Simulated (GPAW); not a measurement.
## V4GaS8: which magnetic order is lowest

Wanted: the moments of V4GaS8 and the energy of each order that was tried.

Main program and level: GPAW 26.7.0; PBE with U = 3.2 eV on V d; plane waves with GPAW's PAW setups, scalar-relativistic.

## 1. Starting point

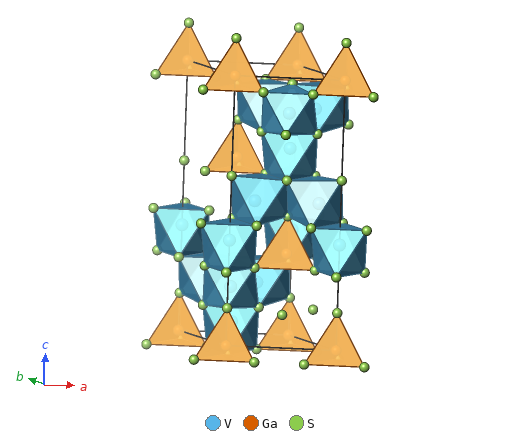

Start, viewed slightly off an axis; vanadium blue, gallium orange, sulfur green. This picture shows the conventional cell, with its axes. Bonds to atoms that aren't drawn are left out. Some periodic images of atoms are drawn too.

As a file:

```cif
data_structure
_symmetry_space_group_name_H-M 'P 1'
_symmetry_Int_Tables_number 1
_cell_length_a 6.8339
_cell_length_b 6.8339
_cell_length_c 6.8339
_cell_angle_alpha 59.663
_cell_angle_beta 59.663
_cell_angle_gamma 59.663
_cell_volume 223.95
loop_
_atom_site_label
_atom_site_type_symbol
_atom_site_fract_x
_atom_site_fract_y
_atom_site_fract_z
_atom_site_occupancy
V1 V 0.39440 0.39440 0.81150 1
V2 V 0.81150 0.39440 0.39440 1
V3 V 0.39440 0.81150 0.39440 1
V4 V 0.39030 0.39030 0.39030 1
Ga5 Ga 0.00000 0.00000 0.00000 1
S6 S 0.13840 0.13840 0.13840 1
S7 S 0.13440 0.13440 0.58630 1
S8 S 0.58630 0.13440 0.13440 1
S9 S 0.13440 0.58630 0.13440 1
S10 S 0.62450 0.62450 0.11870 1
S11 S 0.11870 0.62450 0.62450 1
S12 S 0.62450 0.11870 0.62450 1
S13 S 0.62850 0.62850 0.62850 1
```

## 2. Order 1, typed as ferro ++++

The parallel start comes first: it fits the smallest cell, keeps the most symmetry and shows whether parallel moments form. A Hubbard U of customary size acts on the open shell; it was not fitted to this crystal.

Input file order1.py:

```python
import json
import numpy as np
from ase import Atoms
from ase.parallel import paropen, parprint
from gpaw import GPAW

atoms = Atoms(['V', 'V', 'V', 'V', 'Ga', 'S', 'S', 'S', 'S', 'S', 'S', 'S', 'S'],
    cell=[[3.3995, 1.96270224, 5.594],
         [-3.3995, 1.96270224, 5.594],
         [0.0, -3.92540448, 5.594]],
    scaled_positions=[[0.3944, 0.3944, 0.8115],
         [0.8115, 0.3944, 0.3944],
         [0.3944, 0.8115, 0.3944],
         [0.3903, 0.3903, 0.3903],
         [0.0, 0.0, 0.0],
         [0.1384, 0.1384, 0.1384],
         [0.1344, 0.1344, 0.5863],
         [0.5863, 0.1344, 0.1344],
         [0.1344, 0.5863, 0.1344],
         [0.6245, 0.6245, 0.1187],
         [0.1187, 0.6245, 0.6245],
         [0.6245, 0.1187, 0.6245],
         [0.6285, 0.6285, 0.6285]],
    pbc=True,
    magmoms=[2.0, 2.0, 2.0, 2.0, 0.0, 0.0, 0.0, 0.0, 0.0, 0.0, 0.0, 0.0, 0.0])
atoms.calc = GPAW(mode={'name': 'pw', 'ecut': 550},
    xc='PBE',
    kpts={'size': (6, 6, 6), 'gamma': True},
    occupations={'name': 'fermi-dirac', 'width': 0.05},
    convergence={'density': 1e-05, 'energy': 1e-05},
    maxiter=200,
    setups={'V': ':d,3.2'},
    symmetry={'tolerance': 1e-4},
    txt='order1.txt')
e = atoms.get_potential_energy(force_consistent=True)
res = {'free_energy': e, 'energy_sigma0': atoms.get_potential_energy(), 'fermi_energy': atoms.calc.get_fermi_level()}
res['moments'] = atoms.get_magnetic_moments().tolist()
res['total'] = atoms.get_magnetic_moment()
parprint('site moments (muB):', np.round(res['moments'], 3))
parprint(f"total moment: {res['total']:.3f} muB")
parprint(f'free energy: {e:.6f} eV')
atoms.calc.write('order1.gpw')
with paropen('results.json', 'w') as f:
    json.dump(res, f)
```

Run with:

```bash
$ OMP_NUM_THREADS=1 mpirun -n 4 gpaw python order1.py > order1.log
```

Numbers of over 12 decimals in the logs are rounded to 6 here.

Output:

```text
site moments (muB): [ 1.787  1.787  1.787  1.884  0.02  -0.084 -0.079 -0.079 -0.079 -0.137
 -0.137 -0.137 -0.154]
total moment: 6.989 muB
free energy: -70.027558 eV

--- order1.txt ---
Input parameters:
  mode=PW(ecut=550),
  convergence={'density': 1e-05, 'energy': 1e-05},
  kpts=MonkhorstPack(size=(6, 6, 6), gamma=True),
  maxiter=200,
  occupations=Occupations(name='fermi-dirac', width=0.05),
  setups={'V': ':d,3.2'},
  symmetry=Symmetry(tolerance=0.0001),
  xc=XC(name='PBE')

Diagonalizing LCAO Hamiltonian
Converting LCAO to pw mode

            S
          V     V
              S
           V
        S       S
            V

         S       S
           S

            S

            Ga

Atoms  # Å, Bohr magnetons
|    | symbol |         x |         y |         z |    initial magnetic moments |
|----|--------|-----------|-----------|-----------|-----------------------------|
|  0 |      V |  0.000000 | -1.637286 |  8.952078 | ( 0.0000,  0.0000,  2.0000) |
|  1 |      V |  1.417931 |  0.818643 |  8.952078 | ( 0.0000,  0.0000,  2.0000) |
|  2 |      V | -1.417931 |  0.818643 |  8.952078 | ( 0.0000,  0.0000,  2.0000) |
|  3 |      V | -0.000000 | -0.000000 |  6.550015 | ( 0.0000,  0.0000,  2.0000) |
|  4 |     Ga |  0.000000 |  0.000000 |  0.000000 | ( 0.0000,  0.0000,  0.0000) |
|  5 |      S | -0.000000 | -0.000000 |  2.322629 | ( 0.0000,  0.0000,  0.0000) |
|  6 |      S | -0.000000 | -1.773890 |  4.783429 | ( 0.0000,  0.0000,  0.0000) |
|  7 |      S |  1.536234 |  0.886945 |  4.783429 | ( 0.0000,  0.0000,  0.0000) |
|  8 |      S | -1.536234 |  0.886945 |  4.783429 | ( 0.0000,  0.0000,  0.0000) |
|  9 |      S |  0.000000 |  1.985470 |  7.650914 | ( 0.0000,  0.0000,  0.0000) |
| 10 |      S | -1.719467 | -0.992735 |  7.650914 | ( 0.0000,  0.0000,  0.0000) |
| 11 |      S |  1.719467 | -0.992735 |  7.650914 | ( 0.0000,  0.0000,  0.0000) |
| 12 |      S |  0.000000 |  0.000000 | 10.547487 | ( 0.0000,  0.0000,  0.0000) |

Unit cell  # Å
| periodic |         x |         y |        z |  lengths |    angles |
|----------|-----------|-----------|----------|----------|-----------|
|      yes |  3.399500 |  1.962702 | 5.594000 | 6.833860 | 59.662806 |
|      yes | -3.399500 |  1.962702 | 5.594000 | 6.833860 | 59.662806 |
|      yes |  0.000000 | -3.925404 | 5.594000 | 6.833860 | 59.662806 |

Number of symmetries: 6

BZ-sampling:
  Number of BZ points: 216
  Number of IBZ points: 32

  Monkhorst-Pack size: [6, 6, 6]
  Monkhorst-Pack shift: [0.083333, 0.083333, 0.083333]

K-points  # in reciprocal-cell coordinates
|     |                                coordinates |     weight |
|-----|--------------------------------------------|------------|
|   0 | (  0.00000000,   0.00000000,   0.00000000) | 0.00462963 |
|   1 | (  0.16666667,   0.00000000,  -0.16666667) | 0.02777778 |
|   2 | (  0.16666667,   0.00000000,   0.00000000) | 0.02777778 |
|   3 | (  0.16666667,   0.16666667,  -0.16666667) | 0.02777778 |
|   4 | (  0.16666667,   0.16666667,   0.00000000) | 0.02777778 |
|   5 | (  0.16666667,   0.16666667,   0.16666667) | 0.00925926 |
|   6 | (  0.33333333,  -0.16666667,  -0.16666667) | 0.02777778 |
|   7 | (  0.33333333,   0.00000000,  -0.33333333) | 0.02777778 |
|   8 | (  0.33333333,   0.00000000,  -0.16666667) | 0.05555556 |
|   9 | (  0.33333333,   0.00000000,   0.00000000) | 0.02777778 |
| ... |                                            |            |
|  31 | (  0.50000000,   0.50000000,   0.50000000) | 0.00462963 |

Plane wave coefficients: 6585
Cutoff: 550.0 eV

Spin-components: 2 (collinear spins)
Bands:           71
Projectors:      69
Spin-degeneracy: 1
Datatype:        complex128

Parallelization:
  kpt:    4
  domain: 1
  band:   1

Density:
  Valence electrons: 103.0
  Components: 2
  Grid points: [40 40 40]
  Charge: 0.0  # |e|

Potential:
  Grid points: [40 40 40]

species:
  V:
    name:    Vanadium
    Z:       23.0
    valence: 13
    core:    10
    charge:  0.0  # [|e|]
    Hubbard: {U: 3.2,  # eV
              l: 2,
              scale: True}
    compensation charges:
      type: gauss
      rc: 0.37  # [Å]
      lmax: 2
    cutoffs:
      filter: 2.14  # [Å]
      core: 0.96  # [Å]
    projectors
    | kind |    occ | energy [eV] | rcut [Å] |
    |------|--------|-------------|----------|
    |   3s |  2.000 |     -70.222 |    1.254 |
    |   4s |  2.000 |      -4.702 |    1.254 |
    |   3p |  6.000 |     -44.043 |    1.281 |
    |   4p |  0.000 |      -1.444 |    1.281 |
    |   3d |  3.000 |      -5.164 |    1.169 |
    |    d |        |      22.047 |    1.169 |

    Using partial waves for V as LCAO basis

  Ga:
    name:    Gallium
    Z:       31.0
    valence: 3
    core:    28
    charge:  0.0  # [|e|]
    compensation charges:
      type: gauss
      rc: 0.37  # [Å]
      lmax: 2
    cutoffs:
      filter: 2.06  # [Å]
      core: 4.17  # [Å]
    projectors
    | kind |    occ | energy [eV] | rcut [Å] |
    |------|--------|-------------|----------|
    |   4s |  2.000 |      -8.945 |    1.164 |
    |   4p |  1.000 |      -2.580 |    1.164 |
    |    s |        |      18.266 |    1.164 |
    |    p |        |      24.631 |    1.164 |
    |    d |        |       0.000 |    1.164 |

    Using partial waves for Ga as LCAO basis

  S:
    name:    Sulfur
    Z:       16.0
    valence: 6
    core:    10
    charge:  0.0  # [|e|]
    compensation charges:
      type: gauss
      rc: 0.24  # [Å]
      lmax: 2
    cutoffs:
      filter: 1.77  # [Å]
      core: 1.66  # [Å]
    projectors
    | kind |    occ | energy [eV] | rcut [Å] |
    |------|--------|-------------|----------|
    |   3s |  2.000 |     -17.254 |    0.974 |
    |   3p |  4.000 |      -7.008 |    0.979 |
    |    s |        |       9.957 |    0.974 |
    |    p |        |      20.203 |    0.979 |
    |    d |        |       0.000 |    0.900 |

    Using partial waves for S as LCAO basis

Reference energy: -243027.612958  # eV

eigensolver:
  PPCG
  Converge bands: occupied
  niter=2

density mixing:
  MSR1-Mixer
  Pratt-step length: 0.05
  Maximum mixing coefficient: 0.75
  Old densities: 10
  SVD Regularization: 0.005
  Good broyden scale: 1.0
  Trust region scale: 1.0
  Backstep threshold: 4.0
  History deletion threshold: 6.0
  Fourier metric: weight=20.0, sigma=0.015

occupation numbers:
  Fermi-Dirac:
    width: 0.0500  # eV

poisson solver:
  ecut: 4400.0  # eV

xc functional:
  name: PBE with 2 nearest neighbor stencil

convergence criteria:
- Maximum integral of absolute [dens]ity change: 1e-05 electrons / valence electron
- Maximum [total energy] change in last 3 cyles: 1e-05 eV / valence electron
- Maximum integral of absolute [eigenst]ate change: 4e-08 eV^2 / valence electron
maximum number of iterations: 200

SCF iterations
|iter     |      energy | eigst |  dens |  magmom |
|---------|-------------|-------|-------|---------|
|iter:   1|       0s |  -70.150924 | +0.79 |       |  +8.0086|
|iter:   2|      20s |  -70.318407 | -0.36 | -1.00 |  +7.8980|
|iter:   3|      39s |  -69.591056 | -0.30 | -1.06 |  +7.1771|
|iter:   4|      59s |  -69.634860 | -1.12 | -1.26 |  +6.8967|
|iter:   5|      78s |  -69.438620 | -1.69 | -1.35 |  +6.8697|
|iter:   6|      97s |  -69.492307 | -2.38 | -1.45 |  +6.8325|
|iter:   7|     115s |  -69.783006 | -1.98 | -1.59 |  +6.7368|
|iter:   8|     134s |  -69.918578 | -2.36 | -1.95 |  +6.7975|
|iter:   9|     154s |  -69.966198 | -2.77 | -2.30 |  +6.8905|
|iter:  10|     173s |  -69.981809 | -3.19 | -2.53 |  +6.9554|
|iter:  11|     192s |  -69.988253 | -3.44 | -2.81 |  +6.9984|
|iter:  12|     211s |  -69.990548 | -4.06 | -3.06 |  +6.9982|
|iter:  13|     229s |  -69.993602 | -3.81 | -3.19 |  +6.9851|
|iter:  14|     248s |  -69.994848 | -4.05 | -3.40 |  +6.9892|
|iter:  15|     267s |  -69.995546 | -4.20 | -3.46 |  +6.9861|
|iter:  16|     286s |  -69.995625c| -5.12 | -3.57 |  +6.9884|
|iter:  17|     305s |  -69.995724c| -5.16 | -3.90 |  +6.9878|
|iter:  18|     324s |  -69.995768c| -5.59 | -4.06 |  +6.9891|
|iter:  19|     343s |  -69.995792c| -5.43 | -4.19 |  +6.9900|
|iter:  20|     362s |  -69.995790c| -6.08 | -4.26 |  +6.9894|
|iter:  21|     381s |  -69.995784c| -6.27 | -4.49 |  +6.9893|
|iter:  22|     400s |  -69.995774c| -6.48 | -4.60 |  +6.9891|
|iter:  23|     419s |  -69.995769c| -7.11 | -4.85 |  +6.9890|
|iter:  24|     433s |  -69.995766c| -7.47c| -5.02c|  +6.9891|

Converged in 24 steps
Energy contributions relative to reference atoms: (reference = -243027.612958)

Energy contributions:
  Kinetic:         113.424581
  Coulomb:        -105.317997
  Zero:              0.962911
  External:          0.000000
  Xc:              -79.033469
  Entropy:          -0.063584
  Spinorbit:         0.000000
  ----------------------------
  Free energy:     -70.027558
  Extrapolated:    -69.995766

dipole moment: (0.000000, -0.000000, -83.821057)  # |e|*Ang

Total magnetic moment: (0.000000, 0.000000, 6.989124)

Local magnetic moments
|        x |        y |         z |
|----------|----------|-----------|
| 0.000000 | 0.000000 |  1.786584 |  # V    0
| 0.000000 | 0.000000 |  1.786584 |  # V    1
| 0.000000 | 0.000000 |  1.786584 |  # V    2
| 0.000000 | 0.000000 |  1.883518 |  # V    3
| 0.000000 | 0.000000 |  0.019620 |  # Ga   4
| 0.000000 | 0.000000 | -0.084296 |  # S    5
| 0.000000 | 0.000000 | -0.078803 |  # S    6
| 0.000000 | 0.000000 | -0.078803 |  # S    7
| 0.000000 | 0.000000 | -0.078803 |  # S    8
| 0.000000 | 0.000000 | -0.137050 |  # S    9
| 0.000000 | 0.000000 | -0.137050 |  # S   10
| 0.000000 | 0.000000 | -0.137050 |  # S   11
| 0.000000 | 0.000000 | -0.153857 |  # S   12

Fermi level: 7.032
Eigenvalues  # (at kpt = [0.000, 0.000, 0.000])
| band index |      eig [eV] | occ [0-1] |      eig [eV] | occ [0-1] |
|------------|---------------|-----------|---------------|-----------|
|          0 |       -58.462 |     1.000 |       -56.623 |     1.000 |
|        ... |               |           |               |           |
|         45 |         4.934 |     1.000 |         6.253 |     1.000 |
|         46 |         5.068 |     1.000 |         6.256 |     1.000 |
|         47 |         5.068 |     1.000 |         6.256 |     1.000 |
|         48 |         5.439 |     1.000 |         6.860 |     0.969 |
|         49 |         5.604 |     1.000 |         7.792 |     0.000 |
|         50 |         5.604 |     1.000 |         7.793 |     0.000 |
|         51 |         5.947 |     1.000 |         8.919 |     0.000 |
|         52 |         5.969 |     1.000 |         9.164 |     0.000 |
|         53 |         5.970 |     1.000 |         9.218 |     0.000 |
|         54 |         7.021 |     0.554 |         9.218 |     0.000 |
|         55 |         7.022 |     0.548 |        10.277 |     0.000 |
|         56 |         7.698 |     0.000 |        10.430 |     0.000 |
|         57 |         7.758 |     0.000 |        10.430 |     0.000 |
|         58 |         7.758 |     0.000 |        10.502 |     0.000 |
|         59 |         7.877 |     0.000 |        10.503 |     0.000 |
|        ... |               |           |               |           |
|         70 |        10.820 |     0.000 |        11.620 |     0.000 |

No gap
No difference between direct/indirect transitions
```

Wall time 7.8 min (4 MPI ranks of Arm Neoverse V1, shared host); peak memory 2 GiB.

Spin moment in the augmentation sphere by atom:

| atom | spin moment in the augmentation sphere (μB) |
| --- | --- |
| V1 | 1.79 |
| V2 | 1.79 |
| V3 | 1.79 |
| V4 | 1.88 |
| Ga5 | 0.02 |
| S6 | -0.08 |
| S7 | -0.08 |
| S8 | -0.08 |
| S9 | -0.08 |
| S10 | -0.14 |
| S11 | -0.14 |
| S12 | -0.14 |
| S13 | -0.15 |

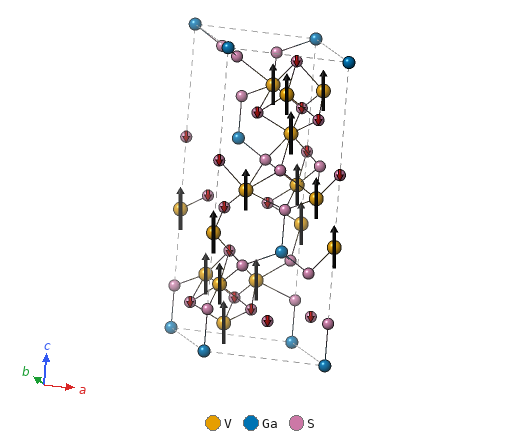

Spin moment in the augmentation sphere as arrows, the longest 1.88 μB. Up and down stand for the sign. Arrows give size and sign along the axis of quantisation, drawn up and down the page. Each arrow also spans its atom, so small moments look longer than they are. The two directions have two colours. Bonds to atoms that aren't drawn are left out. Some periodic images of atoms are drawn too.

This step gave:

- magnetization: 6.989 μB
- final state: ferromagnetic

After 24 cycles the largest moment stands at 1.88 μB.

[end of part 1 of 2]

[Logs and program files are shortened in this print: banners, set-up blocks, solver, clock and traceback lines can be left out without a mark of their own.]

[Logs are printed without paths, hosts, clocks, repeated set-up lines and the standing remarks that a program may print on its own settings, such as how far it seeks lower states.]

[Hosts, paths, dates, database ids (printed as entryN), source tags and the programs' standing remarks are cut or masked in the printed files.]

[Where a cell is said to come from a database of computed structures, the database is the Materials Project.]
